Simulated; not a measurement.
# How the lattice of KF takes up heat

Carobbiite (KF) in the cubic space group Fm3̄m, a = 5.162 Å. The phonons behind the curve were computed with LDA by linear response on a 4 × 4 × 4 mesh of wavevectors, at the computed lattice constants.

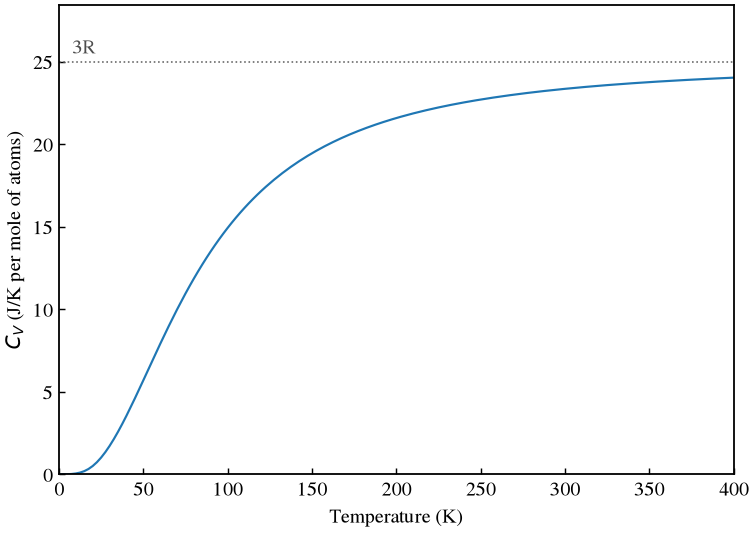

At 300 K the heat capacity is 23.3 J/K per mole of atoms, 94 % of the classical 3R = 24.9. It passes half of the classical value at 84 K. The highest phonon frequency is 339 cm⁻¹, which corresponds to 488 K: far below that temperature the stiffest modes are hardly excited. The calculation is harmonic and at constant volume, so a measured heat capacity at constant pressure lies somewhat higher at high temperature.

The run (DFPT phonons, LDA, KF, 2 atoms, k-mesh 8×8×8, cutoff 420 eV, q-mesh 4×4×4) took 47 s on 4 threads of Intel Xeon Platinum 8488C (Sapphire Rapids), shared host.
